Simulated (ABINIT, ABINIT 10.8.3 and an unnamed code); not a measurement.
## Do two plane-wave codes agree on CdBr2 (P6_3mc)?

Wanted: a cross-check of GW on CdBr2 (P6_3mc) between programs and kinds of potentials.

Calculated with ABINIT 10.8.3 and the unnamed code; LDA and many-body steps on it, plane waves.

The database entry behind the starting cell has ideal inner coordinates that were not refined, so it need not match the best structure at ambient conditions.

## 1. The structure

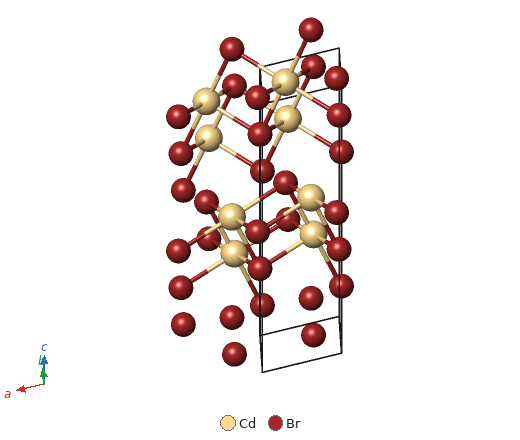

The cell as given, from a free direction (cadmium orange, bromine red). 2×2×1 cells are drawn. Bonds to atoms that aren't drawn are left out. Some periodic images of atoms are drawn too.

Coordinates:

```cif
data_structure
_symmetry_space_group_name_H-M 'P6_3mc'
_symmetry_Int_Tables_number 186
_cell_length_a 3.9850
_cell_length_b 3.9850
_cell_length_c 12.5610
_cell_angle_alpha 90.000
_cell_angle_beta 90.000
_cell_angle_gamma 120.000
_cell_volume 172.75
loop_
_atom_site_label
_atom_site_type_symbol
_atom_site_symmetry_multiplicity
_atom_site_Wyckoff_symbol
_atom_site_fract_x
_atom_site_fract_y
_atom_site_fract_z
_atom_site_occupancy
Cd1 Cd 2 b 0.33333 0.66667 0.37500 1
Br1 Br 2 b 0.33333 0.66667 0.00000 1
Br2 Br 2 a 0.00000 0.00000 0.25000 1
```

The cell and positions come from the Crystallography Open Database and are kept as given unless a step says otherwise.

## 2. Empty states on the mesh, 3×3×1 mesh, 477 bands

This step: ABINIT 10.8.3; DFT, LDA, plane waves, norm-conserving pseudopotentials.

The sums over transitions need many empty states on a uniform mesh; this step solves for them.

run.abi reads:

```
acell 3*1.0 Angstrom
rprim 
  3.985000000011 -0.000000000003 0.000000000000
  -1.992500000003 3.451111234092 0.000000000000
  0.000000000000 0.000000000000 12.561000000000
ntypat 2
znucl 48 35
natom 6
typat 1 1 2 2 2 2
xred 
  0.333333333333 0.666666666667 0.375000000000
  0.666666666667 0.333333333333 0.875000000000
  0.333333333333 0.666666666667 0.000000000000
  0.666666666667 0.333333333333 0.500000000000
  0.000000000000 0.000000000000 0.250000000000
  0.000000000000 0.000000000000 0.750000000000
pp_dirpath "pseudos"
pseudos "Cd.upf, Br.upf"
ecut 47
ngkpt 3 3 1
nshiftk 1
shiftk 0 0 0
kptopt 1
chksymbreak 0
iscf -2
irdden 1
istwfk *1
nband 477
nbdbuf 42
tolwfr 1e-09
nstep 60
prtvol 0
indata_prefix "in"
outdata_prefix "out"
tmpdata_prefix "tmp"
```

Launch:

```bash
> OMP_NUM_THREADS=1 mpirun -n 3 abinit run.abi > log
```

Numbers of over 12 decimals in the logs are rounded to 6 here.

The log of the run:

```text
.Version 10.8.3 of ABINIT. v10.8.2 released Aug 2026.

 Symmetries : space group P6_3 m c (#186); Bravais hP (primitive hexag.)
[... echo of the input left out ...]
== DATASET  1 ==================================================================
-   mpi_nproc: 3, omp_nthreads: 1 (-1 if OMP is not activated)

--- !DatasetInfo
iteration_state: {dtset: 1, }
dimensions: {natom: 6, nkpt: 3, mband: 477, nsppol: 1, nspinor: 1, nspden: 1, mpw: 18043, }
cutoff_energies: {ecut:  47.0, pawecutdg:  -1.0, }
[...]
3.72699    3.72782    3.72782    3.72877    3.74312    3.76372    3.76372    3.76690
   3.76926    3.79569    3.79572    3.80152    3.80166    3.80828    3.80839    3.85013
   3.85442    3.85546    3.85706    3.86139    3.86236
 prteigrs : prtvol=0 or 1, do not print more k-points.

== END DATASET(S) ==============================================================
================================================================================

 -outvars: echo values of variables after computation  --------
            nband         477
             nkpt           3
          spgroup         186
 [... the other variables as echoed above ...]

 Calculation completed.
```

Run time: 22 min. Hardware: 3 MPI ranks of Intel Xeon Platinum 8559C (Emerald Rapids), shared host; peak memory 0.85 GiB; 65 min of CPU time.

Numbers from this step:

| Property | Result |
| --- | --- |
| gap | 2.527 eV |
| k of the valence top | 0, 0, 0 |
| k of the conduction bottom | 0, 0, 0 |
| least direct gap | 2.527 eV |
| k points computed | 3 |
| lowest point of the top converged band, above the valence top | 96.0176 eV |

On this mesh the gap is 2.527 eV.

The density comes from a self-consistent run that is not shown.

## 3. Screening, 3×3×1 mesh, 197 bands, screening to 141.5 eV

The RPA dielectric matrix is built and inverted for each q.

This step: RPA screening on LDA, plane waves, norm-conserving pseudopotentials.

run.abi, as its differences from that of step 2:

```diff
@@ -24,10 +24,11 @@
 chksymbreak 0
-iscf -2
-irdden 1
 istwfk *1
-nband 477
-nbdbuf 42
-tolwfr 1e-09
-nstep 60
-prtvol 0
+occopt 1
+irdwfk 1
+optdriver 3
+nband 197
+ecuteps 5.2
+inclvkb 2
+awtr 1
+symchi 1
 indata_prefix "in"
```

Launch:

```bash
> OMP_NUM_THREADS=1 mpirun -n 4 abinit run.abi > log
```

The log of the run:

```text
.Version 10.8.3 of ABINIT. v10.8.2 released Aug 2026.

 Symmetries : space group P6_3 m c (#186); Bravais hP (primitive hexag.)
[... echo of the input left out ...]
== DATASET  1 ==================================================================
-   mpi_nproc: 4, omp_nthreads: 1 (-1 if OMP is not activated)

--- !DatasetInfo
iteration_state: {dtset: 1, }
dimensions: {natom: 6, nkpt: 3, mband: 197, nsppol: 1, nspinor: 1, nspden: 1, mpw: 18043, }
cutoff_energies: {ecut:  47.0, pawecutdg:  -1.0, }
electrons: {nelect:   6.80000000E+01, charge:   0.00000000E+00, occopt:   1.00000000E+00, tsmear:   1.00000000E-02, }

 SCREENING: Calculation of the susceptibility and dielectric matrices

 Based on a program developped by R.W. Godby, V. Olevano, G. Onida, and L. Reining.
 Incorporated in ABINIT by V. Olevano, G.-M. Rignanese, and M. Torrent.
.Using double precision arithmetic ; gwpc =  8

[... cell and pseudopotentials left out ...]
--------------------------------------------------------------------------------

 ==== K-mesh for the wavefunctions ====
 Number of points in the irreducible wedge :     3
[... list of points left out ...]
 Together with 12 symmetry operations and time-reversal symmetry
 yields     9 points in the full Brillouin Zone.

 ==== Q-mesh for the screening function ====
 Number of points in the irreducible wedge :     3
[... list of points left out ...]
 Together with 12 symmetry operations and time-reversal symmetry
 yields     9 points in the full Brillouin Zone.

 setmesh: FFT mesh size selected  =    27x   27x  100
          total number of points  =        72900

 vcoul_init : cutoff-mode = AUXILIARY_FUNCTION
 q-points for optical limit:   1
     1)      0.000010    0.000020    0.000030

- screening: taking advantage of time-reversal symmetry
- Maximum band index for partially occupied states nbvw = 34
- Remaining bands to be divided among processors   nbcw = 163
- Number of bands treated by each node ~40

 Number of electrons calculated from density =   68.0000; Expected =   68.0000
 average of density, n =  0.058331
 r_s =    1.5996
 omega_plasma =   23.2973 [eV]

 calculating chi0 at frequencies [eV] :
  1    0.000000E+00    0.000000E+00
  2    0.000000E+00    2.329732E+01

--------------------------------------------------------------------------------
  q-point number  1        q = ( 0.000000, 0.000000, 0.000000) [r.l.u.]
--------------------------------------------------------------------------------
[... chi0 elements left out ...]
 For q-point:  0.000010 0.000020 0.000030
  dielectric constant =   5.3720
  dielectric constant without local fields =   6.1075

  Average fulfillment of the sum rule on Im[epsilon] for q-point    1 :     65.73  [%]
[... wings left out ...]
  q-point number  2        q = ( 0.333333, 0.000000, 0.000000) [r.l.u.]
--------------------------------------------------------------------------------
[... chi0 elements left out ...]
  Average fulfillment of the sum rule on Im[epsilon] for q-point    2 :     64.35  [%]

 [... 1 further q-points ...]
```

The job ended after 2.2 min (4 MPI ranks; peak memory 2.1 GiB; 9 min of CPU time).

Numbers from this step:

```yaml
eps_infinity_with_local_fields_on_this_mesh_along_the_program_s_q_direction: 5.372
the_same_without_local_fields: 6.107
plasma_frequency: 23.30 eV
plane_waves_in_the_screening_matrix: 649
```

Local fields lower ε∞ by 12 %. On a Γ-centred mesh this coarse the value itself is usually too large, while a short band sum pulls it down.

## 4. ABINIT, norm-conserving, Godby-Needs plasmon pole

The self-energy is evaluated for the states that the input lists, and the levels follow from it, in one-shot runs by the linearised quasiparticle equation.

This step: G0W0 on LDA, plane waves, norm-conserving pseudopotentials.

run.abi, as its differences from that of step 3:

```diff
@@ -27,8 +27,15 @@
 irdwfk 1
-optdriver 3
+optdriver 4
 nband 197
+gwcalctyp 0
+ecutsigx 47
+symsigma 1
+nkptgw 1
+kptgw 
+  0.0000000000 0.0000000000 0.0000000000
+bdgw 
+  33 36
 ecuteps 5.2
-inclvkb 2
-awtr 1
-symchi 1
+irdscr 1
+ppmodel 1
 indata_prefix "in"
```

The log of the run:

```text
.Version 10.8.3 of ABINIT. v10.8.2 released Aug 2026.

 Symmetries : space group P6_3 m c (#186); Bravais hP (primitive hexag.)
[... echo of the input left out ...]
== DATASET  1 ==================================================================
-   mpi_nproc: 4, omp_nthreads: 1 (-1 if OMP is not activated)

--- !DatasetInfo
iteration_state: {dtset: 1, }
dimensions: {natom: 6, nkpt: 3, mband: 197, nsppol: 1, nspinor: 1, nspden: 1, mpw: 18043, }
cutoff_energies: {ecut:  47.0, pawecutdg:  -1.0, }
electrons: {nelect:   6.80000000E+01, charge:   0.00000000E+00, occopt:   1.00000000E+00, tsmear:   1.00000000E-02, }

 SIGMA: Calculation of the GW corrections

 Based on a program developped by R.W. Godby, V. Olevano, G. Onida, and L. Reining.
 Incorporated in ABINIT by V. Olevano, G.-M. Rignanese, and M. Torrent.
.Using double precision arithmetic ; gwpc =  8

[... cell and pseudopotentials left out ...]
--------------------------------------------------------------------------------

 ==== K-mesh for the wavefunctions ====
 Number of points in the irreducible wedge :     3
[... list of points left out ...]
 Together with 12 symmetry operations and time-reversal symmetry
 yields     9 points in the full Brillouin Zone.

 ==== Q-mesh for screening function ====
 Number of points in the irreducible wedge :     3
[... list of points left out ...]
 Together with 12 symmetry operations and time-reversal symmetry
 yields     9 points in the full Brillouin Zone.

 vcoul_init : cutoff-mode = AUXILIARY_FUNCTION
 q-points for optical limit:   1
     1)      0.000010    0.000020    0.000030
 setmesh: FFT mesh size selected  =    45x   45x  150
          total number of points  =       303750

 Number of electrons calculated from density =   68.0000; Expected =   68.0000
 average of density, n =  0.058331
 r_s =    1.5996
 omega_plasma =   23.2973 [eV]

 === KS Band Gaps ===
  >>>> For spin  1
   Minimum direct gap =   2.5271 [eV], located at k-point      :   0.0000  0.0000  0.0000
   Fundamental gap    =   2.5271 [eV], Top of valence bands at :   0.0000  0.0000  0.0000
                                       Bottom of conduction at :   0.0000  0.0000  0.0000
 SIGMA fundamental parameters:
 PLASMON POLE MODEL  1
 number of plane-waves for SigmaX                18043
 number of plane-waves for SigmaC and W            649
 number of plane-waves for wavefunctions         18043
 number of bands                                   197
 number of independent spin polarizations            1
 number of spinorial components                      1
 number of k-points in IBZ                           3
 number of q-points in IBZ                           3
 number of symmetry operations                      12
 number of k-points in BZ                            9
 number of q-points in BZ                            9
 number of frequencies for dSigma/dE                 9
 frequency step for dSigma/dE [eV]                0.25
 number of omega for Sigma on real axis              0
 max omega for Sigma on real axis  [eV]           0.00
 zcut for avoiding poles [eV]                     0.10

 EPSILON^-1 parameters (SCR file):
 dimension of the eps^-1 matrix on file            649
 dimension of the eps^-1 matrix used               649
 number of plane-waves for wavefunctions         18043
 number of bands                                   197
 number of q-points in IBZ                           3
 number of frequencies                               2
 number of real frequencies                          1
 number of imag frequencies                          1

 matrix elements of self-energy operator (all in [eV])

 Perturbative Calculation

--- !SelfEnergy_ee
iteration_state: {dtset: 1, }
kpoint     : [   0.000,    0.000,    0.000, ]
spin       : 1
KS_gap     :    2.527
QP_gap     :    4.286
Delta_QP_KS:    1.759
data: !SigmaeeData |
     Band     E0 <VxcDFT>   SigX SigC(E0)      Z dSigC/dE  Sig(E)    E-E0       E
       33   1.953 -14.386 -18.109   2.750   0.794  -0.260 -15.158  -0.773   1.180
       34   1.953 -14.386 -18.109   2.750   0.794  -0.260 -15.158  -0.773   1.180
       35   4.480 -11.189  -6.791  -3.199   0.823  -0.215 -10.202   0.987   5.466
       36   5.830 -12.769  -8.237  -3.176   0.813  -0.230 -11.666   1.103   6.933

== END DATASET(S) ==============================================================
================================================================================

 -outvars: echo values of variables after computation  --------
           etotal      0.0000000000E+00
            nband         197
             nkpt           3
          spgroup         186
 [... the other variables as echoed above ...]

 Calculation completed.
```

Run time: 16 s. Hardware: 4 MPI ranks; peak memory 1.7 GiB; 63 s of CPU time.

Numbers from this step:

```
G0W0 gap on the points computed              : 4.286 eV
starting gap on the mesh                     : 2.527 eV
k of the valence top                         : 0, 0, 0
k of the conduction bottom                   : 0, 0, 0
Z at the valence top                         : 0.794
Z at the conduction bottom                   : 0.823
least direct G0W0 gap on the computed points : 4.286 eV
```

The gap on the mesh goes from 2.53 eV to 4.29 eV, a correction of +1.76 eV.

## 5. Screening, 3×3×1 mesh, 197 bands, screening to 141.5 eV

This step: RPA screening on LDA, plane waves, norm-conserving pseudopotentials.

run.abi, as its differences from that of step 4:

```diff
@@ -27,15 +27,14 @@
 irdwfk 1
-optdriver 4
+optdriver 3
 nband 197
-gwcalctyp 0
-ecutsigx 47
-symsigma 1
-nkptgw 1
-kptgw 
-  0.0000000000 0.0000000000 0.0000000000
-bdgw 
-  33 36
 ecuteps 5.2
-irdscr 1
-ppmodel 1
+inclvkb 2
+awtr 1
+symchi 1
+gwcalctyp 2
+nfreqre 16
+freqremax 40 eV
+nfreqim 8
+spmeth 1
+nomegasf 120
 indata_prefix "in"
```

The log of the run:

```text
.Version 10.8.3 of ABINIT. v10.8.2 released Aug 2026.

 Symmetries : space group P6_3 m c (#186); Bravais hP (primitive hexag.)
[... echo of the input left out ...]
== DATASET  1 ==================================================================
-   mpi_nproc: 4, omp_nthreads: 1 (-1 if OMP is not activated)

--- !DatasetInfo
iteration_state: {dtset: 1, }
dimensions: {natom: 6, nkpt: 3, mband: 197, nsppol: 1, nspinor: 1, nspden: 1, mpw: 18043, }
cutoff_energies: {ecut:  47.0, pawecutdg:  -1.0, }
electrons: {nelect:   6.80000000E+01, charge:   0.00000000E+00, occopt:   1.00000000E+00, tsmear:   1.00000000E-02, }

 SCREENING: Calculation of the susceptibility and dielectric matrices

 Based on a program developped by R.W. Godby, V. Olevano, G. Onida, and L. Reining.
 Incorporated in ABINIT by V. Olevano, G.-M. Rignanese, and M. Torrent.
.Using double precision arithmetic ; gwpc =  8

[... cell and pseudopotentials left out ...]
--------------------------------------------------------------------------------

 ==== K-mesh for the wavefunctions ====
 Number of points in the irreducible wedge :     3
[... list of points left out ...]
 Together with 12 symmetry operations and time-reversal symmetry
 yields     9 points in the full Brillouin Zone.

 ==== Q-mesh for the screening function ====
 Number of points in the irreducible wedge :     3
[... list of points left out ...]
 Together with 12 symmetry operations and time-reversal symmetry
 yields     9 points in the full Brillouin Zone.

 setmesh: FFT mesh size selected  =    27x   27x  100
          total number of points  =        72900

 vcoul_init : cutoff-mode = AUXILIARY_FUNCTION
 q-points for optical limit:   1
     1)      0.000010    0.000020    0.000030

- screening: taking advantage of time-reversal symmetry
- Maximum band index for partially occupied states nbvw = 34
- Remaining bands to be divided among processors   nbcw = 163
- Number of bands treated by each node ~40

 Number of electrons calculated from density =   68.0000; Expected =   68.0000
 average of density, n =  0.058331
 r_s =    1.5996
 omega_plasma =   23.2973 [eV]

 calculating chi0 at frequencies [eV] :
  1    0.000000E+00    0.000000E+00
  2    2.666667E+00    0.000000E+00
  3    5.333333E+00    0.000000E+00
[...]
23    0.000000E+00    5.933423E+01
 24    0.000000E+00    8.354323E+01

--------------------------------------------------------------------------------
  q-point number  1        q = ( 0.000000, 0.000000, 0.000000) [r.l.u.]
--------------------------------------------------------------------------------
[... chi0 elements left out ...]
  [... further frequencies ...]

 No. of calculated frequencies >  15, stop printing
 For q-point:  0.000010 0.000020 0.000030
  dielectric constant =   5.4886
  dielectric constant without local fields =   6.2411

  Average fulfillment of the sum rule on Im[epsilon] for q-point    1 :     65.74  [%]
[... wings left out ...]
  q-point number  2        q = ( 0.333333, 0.000000, 0.000000) [r.l.u.]
--------------------------------------------------------------------------------
[... chi0 elements left out ...]
  [... further frequencies ...]

 No. of calculated frequencies >  15, stop printing
  Average fulfillment of the sum rule on Im[epsilon] for q-point    2 :     64.36  [%]

 [... 1 further q-points ...]
```

The job ended after 3.1 min (4 MPI ranks; peak memory 5 GiB).

Numbers from this step:

```
ε∞ with local fields, on this mesh, along the program's q direction : 5.489
the same without local fields                                       : 6.241
plasma frequency                                                    : 23.30 eV
plane waves in the screening matrix                                 : 649
```

[end of part 1 of 2]

[Paths, hosts, dates, memory and timing lines, banners, echoed tables and standing remarks are left out of the program output.]

[Logs are printed without paths, hosts, clocks, repeated set-up lines and the standing remarks that a program may print on its own settings, such as how far it seeks lower states.]

[Runs of the session that timed out or met a known fault of the program may be left out.]

[Hosts, paths, dates, database ids (printed as entryN), source tags and the programs' standing remarks are cut or masked in the printed files.]

[G0W0 gaps are taken among the corrected bands and points alone; a level outside them can change the order at an edge.]

[Where the unnamed code stands beside ABINIT at settings called matched, ABINIT's density can come from a denser mesh and the files from another edition; pairs whose starting gaps differed by over 0.03 eV were left out, so agreement reads better than it is.]
